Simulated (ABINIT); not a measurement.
Si: dielectric calculation (part 1 of 2)

Si (P6₃/mmc, 4 atoms in the cell), computed with Kohn-Sham DFT of a periodic cell, PBE, PseudoDojo NC SR PBE v0.4.1 standard, no spin polarisation (ABINIT 10.8.3).

The structure derives from a Materials Project entry.

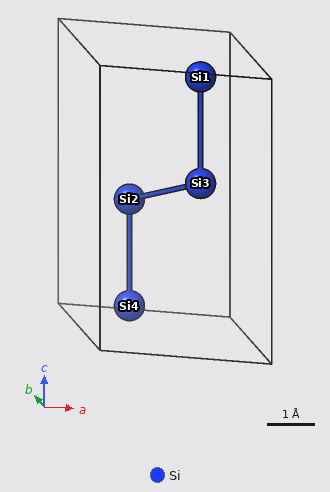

**Figure 1.** The structure (ball-and-stick view of the cell of the calculation, seen slightly off an axis; atoms are numbered from 1 in the order of the input). An atom can appear more than once, as a periodic image. Near neighbours in the periodic cell (some may lie outside the picture): Si has 4 Si at 2.35 to 2.37 Å.

The input:
```
# Datasets
ndtset 3

# Pseudopotentials
pp_dirpath "./"
pseudos "Si.upf"

# Structure
acell 7.2401406968 7.240140697 11.9669212312
rprim
     1.0000000000     0.0000000000     0.0000000000
    -0.5000000000     0.8660254038     0.0000000000
     0.0000000000     0.0000000000     1.0000000000
ntypat 1
znucl 14
natom 4
typat 1 1 1 1
xred
            2/3            1/3   0.9369905000
            1/3            2/3   0.4369905000
            2/3            1/3   0.5630095000
            1/3            2/3   0.0630095000

# Plane-wave basis
ecut 380.959407 eV

# k points
ngkpt 6 6 4
nshiftk 1
shiftk 0.0 0.0 0.5

# Exchange and correlation
ixc 11

# Bands and occupations
nband 8
occopt 1

# SCF cycle
nstep 80
diemac 6.0

# Output
prteig 0
prtebands 0
prtwf 0
prtden 0
prtpot 0

# Dataset 1: ground state
kptopt1 1
tolvrs1 1.0e-15
prtwf1 1

# Dataset 2: derivatives of the wave functions by k
iscf2 -3
rfelfd2 2
rfdir2 1 1 1
getwfk2 1
kptopt2 2
nqpt2 1
qpt2 0.0 0.0 0.0
tolwfr2 1.0e-18
prtwf2 1

# Dataset 3: response at q = 0 to electric field
rfelfd3 3
rfdir3 1 1 1
getwfk3 1
getddk3 2
kptopt3 2
nqpt3 1
qpt3 0.0 0.0 0.0
tolvrs3 1.0e-8
```

File mrgddb.in:
```
merged_DDB
Si
2
runo_DS1_DDB
runo_DS3_DDB
```

File anaddb.abi:
```
ddb_filepath "merged_DDB"
output_file "anaddb.abo"
outdata_prefix "ana"
asr 1
chneut 1
dipdip 1
dieflag 2
enunit 0
```

Machine: 4 threads of Arm Neoverse V2, 24 GiB of memory available, shared host.

Run as:
```bash
mpirun --bind-to none -np 4 abinit run.abi > log 2>&1
mrgddb < mrgddb.in > mrgddb.log 2>&1
anaddb anaddb.abi > anaddb.log 2>&1
```

Log:
```
.Version 10.8.3 of ABINIT
 DATASET    1 : space group P6_3/m m c (#194); Bravais hP (primitive hexag.)
================================================================================
 Values of the parameters that define the memory need for DATASET  1.
     intxc =       0    ionmov =       0      iscf =       7    lmnmax =       6
     lnmax =       6     mgfft =      45  mpssoang =       3    mqgrid =    3001
     natom =       4  nloc_mem =       1    nspden =       1   nspinor =       1
    nsppol =       1      nsym =      24    n1xccc =    2501    ntypat =       1
    occopt =       1   xclevel =       2
       mpw =        1377          nfft =       32805          nkpt =          14
================================================================================
================================================================================

 DATASET    2 : space group P6_3/m m c (#194); Bravais hP (primitive hexag.)
================================================================================
 Values of the parameters that define the memory need for DATASET  2 (RF).
     intxc =       0      iscf =      -3    lmnmax =       6     lnmax =       6
     mgfft =      45  mpssoang =       3    mqgrid =    3001     natom =       4
  nloc_mem =       1    nspden =       1   nspinor =       1    nsppol =       1
      nsym =      24    n1xccc =    2501    ntypat =       1    occopt =       1
   xclevel =       2
      nfft =       32805          nkpt =          72
================================================================================
================================================================================

 DATASET    3 : space group P6_3/m m c (#194); Bravais hP (primitive hexag.)
================================================================================
 Values of the parameters that define the memory need for DATASET  3 (RF).
     intxc =       0      iscf =       7    lmnmax =       6     lnmax =       6
     mgfft =      45  mpssoang =       3    mqgrid =    3001     natom =       4
  nloc_mem =       1    nspden =       1   nspinor =       1    nsppol =       1
      nsym =      24    n1xccc =    2501    ntypat =       1    occopt =       1
   xclevel =       2
      nfft =       32805          nkpt =          72
================================================================================
================================================================================

--------------------------------------------------------------------------------
------------- Echo of variables that govern the present computation ------------
--------------------------------------------------------------------------------
 -outvars: echo values of preprocessed input variables --------
            acell      7.2401406968E+00  7.2401406970E+00  1.1966921231E+01 Bohr
              amu      2.80855000E+01
           diemac      6.00000000E+00
             ecut      1.40000000E+01 Hartree
           getddk1          0
           getddk2          0
           getddk3          2
           getwfk1          0
           getwfk2          1
           getwfk3          1
             iscf1          7
             iscf2         -3
             iscf3          7
              ixc          11
           jdtset        1    2    3
                       outvar_i_n : Printing only first  50 k-points.
           kptopt1          1
           kptopt2          2
           kptopt3          2
         kptrlatt        6    0    0      0    6    0      0    0    4
          kptrlen      4.34408442E+01
            natom           4
            nband1          8
            nband2          8
            nband3          8
           ndtset           3
            ngfft          27      27      45
             nkpt1         14
             nkpt2         72
             nkpt3         72
             nqpt1          0
             nqpt2          1
             nqpt3          1
            nstep          80
             nsym          24
           ntypat           1
        optdriver1          0
        optdriver2          1
        optdriver3          1
           prtden           0
        prtebands           0
           prteig           0
            prtwf1          1
            prtwf2          1
            prtwf3          0
           rfelfd1          0
           rfelfd2          2
           rfelfd3          3
            rprim      1.0000000000E+00  0.0000000000E+00  0.0000000000E+00
                      -5.0000000000E-01  8.6602540380E-01  0.0000000000E+00
                       0.0000000000E+00  0.0000000000E+00  1.0000000000E+00
           shiftk      0.00000000E+00  0.00000000E+00  5.00000000E-01
          spgroup         194
           tolvrs1     1.00000000E-15
           tolvrs2     0.00000000E+00
           tolvrs3     1.00000000E-08
           tolwfr1     0.00000000E+00
           tolwfr2     1.00000000E-18
           tolwfr3     0.00000000E+00
            typat      1  1  1  1
                       outvars : Printing only first  50 k-points.
           xangst      1.9156587289E+00  1.1060060829E+00  5.9336066503E+00
                      -3.5278375527E-11  2.2120121658E+00  2.7672956523E+00
                       1.9156587289E+00  1.1060060829E+00  3.5653263436E+00
                      -3.5278375527E-11  2.2120121658E+00  3.9901534565E-01
            xcart      3.6200703484E+00  2.0900485902E+00  1.1212891508E+01
                      -6.6666467912E-11  4.1800971805E+00  5.2294308923E+00
                       3.6200703484E+00  2.0900485902E+00  6.7374903389E+00
                      -6.6666467912E-11  4.1800971805E+00  7.5402972332E-01
             xred      6.6666666667E-01  3.3333333333E-01  9.3699050000E-01
                       3.3333333333E-01  6.6666666667E-01  4.3699050000E-01
                       6.6666666667E-01  3.3333333333E-01  5.6300950000E-01
                       3.3333333333E-01  6.6666666667E-01  6.3009500000E-02
            znucl       14.00000

================================================================================

 chkinp: Checking input parameters for consistency, jdtset=   1.

 chkinp: Checking input parameters for consistency, jdtset=   2.

 chkinp: Checking input parameters for consistency, jdtset=   3.

================================================================================
== DATASET  1 ==================================================================

--- !DatasetInfo
iteration_state: {dtset: 1, }
dimensions: {natom: 4, nkpt: 14, mband: 8, nsppol: 1, nspinor: 1, nspden: 1, mpw: 1377, }
cutoff_energies: {ecut:  14.0, pawecutdg:  -1.0, }
electrons: {nelect:   1.60000000E+01, charge:   0.00000000E+00, occopt:   1.00000000E+00, tsmear:   1.00000000E-02, }
meta: {optdriver: 0, ionmov: 0, optcell: 0, iscf: 7, paral_kgb: 0, }
...

 Exchange-correlation functional for the present dataset will be:
  GGA: Perdew-Burke-Ernzerhof functional - ixc=11
  J.P.Perdew, K.Burke, M.Ernzerhof, PRL 77, 3865 (1996)

 Real(R)+Recip(G) space primitive vectors, cartesian coordinates (Bohr,Bohr^-1):
 R(1)=  7.2401407  0.0000000  0.0000000  G(1)=  0.1381189  0.0797430  0.0000000
 R(2)= -3.6200703  6.2701458  0.0000000  G(2)=  0.0000000  0.1594859  0.0000000
 R(3)=  0.0000000  0.0000000 11.9669212  G(3)=  0.0000000  0.0000000  0.0835637
 Unit cell volume ucvol=  5.4325918E+02 bohr^3
 Angles (23,13,12)=  9.00000000E+01  9.00000000E+01  1.20000000E+02 degrees

 getcut: wavevector=  0.0000  0.0000  0.0000  ngfft=  27  27  45
         ecut(hartree)=     14.000   => boxcut(ratio)=   2.13415

--- Pseudopotential description ------------------------------------------------
- pspini: atom type   1  psp file is ./Si.upf
  14.00000   4.00000  171031                  znucl, zion, pspdat
12 -101130 2 -1 1510                          pspcod,pspxc,lmax,lloc,mmax
     nproj     2     2     2

   5.97965799E+02                                ecore*ucvol(ha*bohr**3)
--------------------------------------------------------------------------------

================================================================================

--- !BeginCycle
iteration_state: {dtset: 1, }
solver: {iscf: 7, nstep: 80, nline: 4, wfoptalg: 0, }
tolerances: {tolvrs: 1.00E-15, }
...

     iter   Etot(hartree)      deltaE(h)  residm     vres2
 ETOT  1  -16.905212198068    -1.691E+01 2.028E-02 7.931E+00
 ETOT  2  -16.921926712776    -1.671E-02 5.056E-04 1.024E-01
 ETOT  3  -16.921970620357    -4.391E-05 2.211E-05 1.472E-03
 ETOT  4  -16.921971783439    -1.163E-06 3.878E-06 9.073E-05
 ETOT  5  -16.921971891645    -1.082E-07 2.478E-07 1.255E-06
 ETOT  6  -16.921971901797    -1.015E-08 4.693E-08 1.492E-08
 ETOT  7  -16.921971902880    -1.083E-09 3.019E-09 1.927E-10
 ETOT  8  -16.921971902999    -1.190E-10 5.765E-10 3.634E-12
 ETOT  9  -16.921971903012    -1.293E-11 3.671E-11 4.502E-13
 ETOT 10  -16.921971903013    -1.467E-12 7.106E-12 6.312E-15
 ETOT 11  -16.921971903013    -2.522E-13 4.390E-13 2.121E-15
 ETOT 12  -16.921971903013     1.243E-13 5.275E-14 2.676E-17

 At SCF step   12       vres2   =  2.68E-17 < tolvrs=  1.00E-15 =>converged.

 Cartesian components of stress tensor (hartree/bohr^3)
  sigma(1 1)= -4.86075146E-05  sigma(3 2)=  0.00000000E+00
  sigma(2 2)= -4.86075148E-05  sigma(3 1)=  0.00000000E+00
  sigma(3 3)= -4.37239217E-05  sigma(2 1)=  3.15382782E-14

--- !ResultsGS
iteration_state: {dtset: 1, }
comment   : Summary of ground state results
lattice_vectors:
- [  7.2401407,   0.0000000,   0.0000000, ]
- [ -3.6200703,   6.2701458,   0.0000000, ]
- [  0.0000000,   0.0000000,  11.9669212, ]
lattice_lengths: [   7.24014,    7.24014,   11.96692, ]
lattice_angles: [ 90.000,  90.000, 120.000, ] # degrees, (23, 13, 12)
lattice_volume:   5.4325918E+02
convergence: {deltae:  1.243E-13, res2:  2.676E-17, residm:  5.275E-14, diffor: null, }
etotal    :  -1.69219719E+01
entropy   :   0.00000000E+00
fermie    :   1.64109841E-01
cartesian_stress_tensor: # hartree/bohr^3
- [ -4.86075146E-05,   3.15382782E-14,   0.00000000E+00, ]
- [  3.15382782E-14,  -4.86075148E-05,   0.00000000E+00, ]
- [  0.00000000E+00,   0.00000000E+00,  -4.37239217E-05, ]
pressure_GPa:   1.3822E+00
xred      :
- [  6.6667E-01,   3.3333E-01,   9.3699E-01, Si]
- [  3.3333E-01,   6.6667E-01,   4.3699E-01, Si]
- [  6.6667E-01,   3.3333E-01,   5.6301E-01, Si]
- [  3.3333E-01,   6.6667E-01,   6.3009E-02, Si]
cartesian_forces: # hartree/bohr
- [ -3.34714587E-28,  -2.79135360E-28,   2.09382045E-04, ]
- [  2.60333567E-28,   4.07967064E-28,   2.09382045E-04, ]
- [  1.11571529E-28,  -2.14719507E-29,  -2.09382045E-04, ]
- [ -3.71905096E-29,  -1.07359754E-28,  -2.09382045E-04, ]
force_length_stats: {min:   2.09382045E-04, max:   2.09382045E-04, mean:   2.09382045E-04, }
...

 Integrated electronic density in atomic spheres:
 ------------------------------------------------
 Atom  Sphere_radius  Integrated_density
    1        2.00000          1.77955016
    2        2.00000          1.76648629
    3        2.00000          1.76648629
    4        2.00000          1.77955016
================================================================================

 ----iterations are completed or convergence reached----

 Mean square residual over all n,k,spin=   78.559E-17; max=  52.746E-15
 reduced coordinates (array xred) for    4 atoms
       0.666666666667      0.333333333333      0.936990500000
       0.333333333333      0.666666666667      0.436990500000
       0.666666666667      0.333333333333      0.563009500000
       0.333333333333      0.666666666667      0.063009500000
 rms dE/dt=  1.4466E-03; max dE/dt=  2.5057E-03; dE/dt below (all hartree)
    1       0.000000000000      0.000000000000     -0.002505658437
    2      -0.000000000000     -0.000000000000     -0.002505658437
    3      -0.000000000000      0.000000000000      0.002505658437
    4       0.000000000000      0.000000000000      0.002505658437

 cartesian coordinates (angstrom) at end:
    1      1.91565872892172     1.10600608287902     5.93360665027388
    2     -0.00000000003528     2.21201216575804     2.76729565231078
    3      1.91565872892172     1.10600608287902     3.56532634361540
    4     -0.00000000003528     2.21201216575804     0.39901534565231

 cartesian forces (hartree/bohr) at end:
    1     -0.00000000000000    -0.00000000000000     0.00020938204477
    2      0.00000000000000     0.00000000000000     0.00020938204477
    3      0.00000000000000    -0.00000000000000    -0.00020938204477
    4     -0.00000000000000    -0.00000000000000    -0.00020938204477
 frms,max,avg= 1.2088678E-04 2.0938204E-04   0.000E+00  0.000E+00  0.000E+00 h/b

 cartesian forces (eV/Angstrom) at end:
    1     -0.00000000000000    -0.00000000000000     0.01076685764202
    2      0.00000000000000     0.00000000000000     0.01076685764202
    3      0.00000000000000    -0.00000000000000    -0.01076685764202
    4     -0.00000000000000    -0.00000000000000    -0.01076685764202
 frms,max,avg= 6.2162482E-03 1.0766858E-02   0.000E+00  0.000E+00  0.000E+00 e/A
 length scales=  7.240140696800  7.240140697000 11.966921231200 bohr
              =  3.831317457879  3.831317457985  6.332621995926 angstroms
 Fermi (or HOMO) energy (hartree) =   0.16411   Average Vxc (hartree)=  -0.34040
 Eigenvalues (hartree) for nkpt=  14  k points:
 kpt#   1, nband=  8, wtk=  0.01389, kpt=  0.0000  0.0000  0.1250 (reduced coord)
  -0.27874   -0.20386   -0.08705    0.11326    0.11326    0.13520    0.16411    0.16411
 prteigrs : prtvol=0 or 1, do not print more k-points.

--- !EnergyTerms
iteration_state     : {dtset: 1, }
comment             : Components of total free energy in Hartree
kinetic             :  6.12835641362596E+00
hartree             :  1.12372423533144E+00
xc                  : -6.17894067299964E+00
Ewald energy        : -1.67450768355578E+01
psp_core            :  1.10070076709358E+00
local_psp           : -4.65294305937077E+00
non_local_psp       :  2.30220724886412E+00
total_energy        : -1.69219719030131E+01
total_energy_eV     : -4.60470313496529E+02
band_energy         : -4.36869620188219E-01
...

 Cartesian components of stress tensor (hartree/bohr^3)
  sigma(1 1)= -4.86075146E-05  sigma(3 2)=  0.00000000E+00
  sigma(2 2)= -4.86075148E-05  sigma(3 1)=  0.00000000E+00
  sigma(3 3)= -4.37239217E-05  sigma(2 1)=  3.15382782E-14

-Cartesian components of stress tensor (GPa)         [Pressure=  1.3822E+00 GPa]
- sigma(1 1)= -1.43008245E+00  sigma(3 2)=  0.00000000E+00
- sigma(2 2)= -1.43008246E+00  sigma(3 1)=  0.00000000E+00
- sigma(3 3)= -1.28640219E+00  sigma(2 1)=  9.27888181E-10

================================================================================
== DATASET  2 ==================================================================

--- !DatasetInfo
iteration_state: {dtset: 2, }
dimensions: {natom: 4, nkpt: 72, mband: 8, nsppol: 1, nspinor: 1, nspden: 1, mpw: 1377, }
cutoff_energies: {ecut:  14.0, pawecutdg:  -1.0, }
electrons: {nelect:   1.60000000E+01, charge:   0.00000000E+00, occopt:   1.00000000E+00, tsmear:   1.00000000E-02, }
meta: {optdriver: 1, rfelfd: 2, }
...

 mkfilename : getwfk/=0, take file _WFK from output of DATASET   1.
```

Run time: the ABINIT run behind this (4 atoms in its input) needed 25 s of wall time on 4 MPI ranks of Arm Neoverse V2. The machine was shared, so the time is rough.
